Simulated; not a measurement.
# Where the states of ZrNBr monolayer lie

ZrNBr monolayer; a = 3.596 Å in the plane. Calculated with the PBEsol functional (a plane-wave cutoff of 420 eV and 12 × 12 × 1 k-points). The curves are smoothed (Gaussian, σ = 0.1 eV). Zero is the top of the valence band.

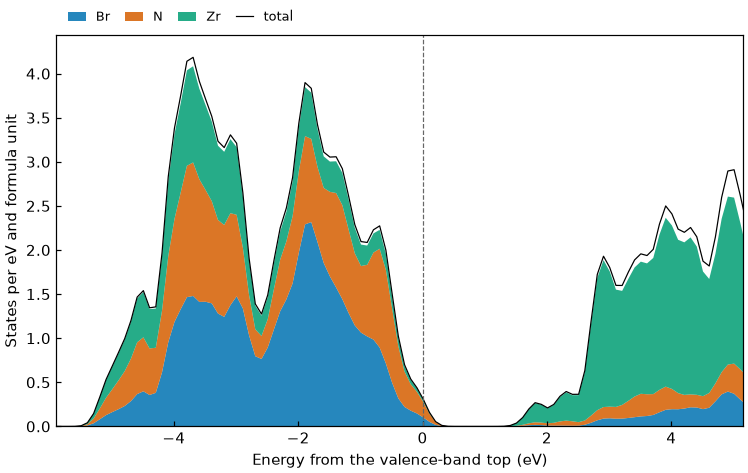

The uppermost 1 eV of the filled states is a mix of N 2p (48 %) and Br 4p (40 %). A gap of 1.6 eV follows; the lowest empty states (up to 1.5 eV above the edge) are mostly Zr 4d (84 %). The upper valence band spans 5.3 eV and holds 12 electrons per formula unit.

PBEsol as a rule gives too small a gap.

Cost of the run (SCF, states at listed k-points, fields at the nuclei and DOS, PBEsol, ZrBrN, 6 atoms, k-mesh 12×12×1, cutoff 420 eV): 13 s of wall time on 2 threads of Arm Neoverse V2, shared host.
